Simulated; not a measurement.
System: SrCa.

Input file:

```
crystal:
  lattice:
    - [2.0673741448, 1.193599019, 6.7349910262]
    - [-2.0673741448, 1.193599019, 6.7349910262]
    - [0.0, -2.387198038, 6.7349910262]
  atoms:
    - { symbol: Sr, position: [0.5, 0.5, 0.5] }
    - { symbol: Ca, position: [0.0, 0.0, 0.0] }
basis:
  ecutwfc: 420
kpoints:
  mp_grid: { grid: [12, 12, 12] }
hamiltonian:
  xc: pbesol
scf:
  occupations: { method: gaussian, width: 0.1 }
output:
  forces: true
  stress: true
  eigenvalues: true
  write_density: true
  write_potential: true
  elf: true
  volumetric_format: npy
relax:
  adjacent_minimum: "off"
  f_tol: 0.005
  max_steps: 80
  cell: { stress_tol: 0.05 }
```

Command:

```sh
dft run input.yaml --threads 1 --pin off --max-ram 2048MiB --backend cpu --events-out ev --progress --plain --runs-dir out
```

Below, planes, directions and counts refer to the conventional cell (a = 4.03 Å, b = 4.03 Å, c = 19.64 Å, α = 90.00°, β = 90.00°, γ = 120.00°).

The fields are those of the relaxed geometry.

Space group R-3m; a structure from a database of computed crystals, not necessarily the ambient phase.

Method: DFT PBEsol, scalar-relativistic, plane waves, PAW.

> Predict the valence pseudo-density and electron localisation function between the atoms.

Sr–Sr (4.03 Å): ρ is about 0.05 e/Å³ halfway; the ELF is about 0.20 at the midpoint; no shared electron pair shows on this line.
Ca–Ca (4.03 Å): ρ is about 0.05 e/Å³ halfway; the ELF is about 0.40 at the midpoint: no localised pair shows between them.

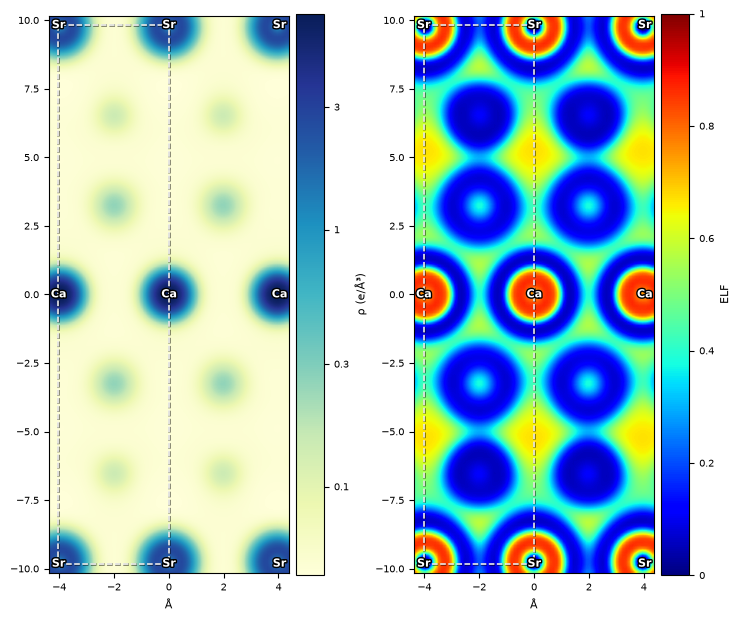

Computed valence pseudo-density and electron localisation function on the (100) plane of the conventional cell, in this order. 

Run time: the PBEsol cell relaxation behind this (2 atoms in its input) needed 69 s of wall time on one thread of Arm Neoverse V1, with a peak memory of 0.53 GiB. The host was shared with other jobs. The program was a development build.
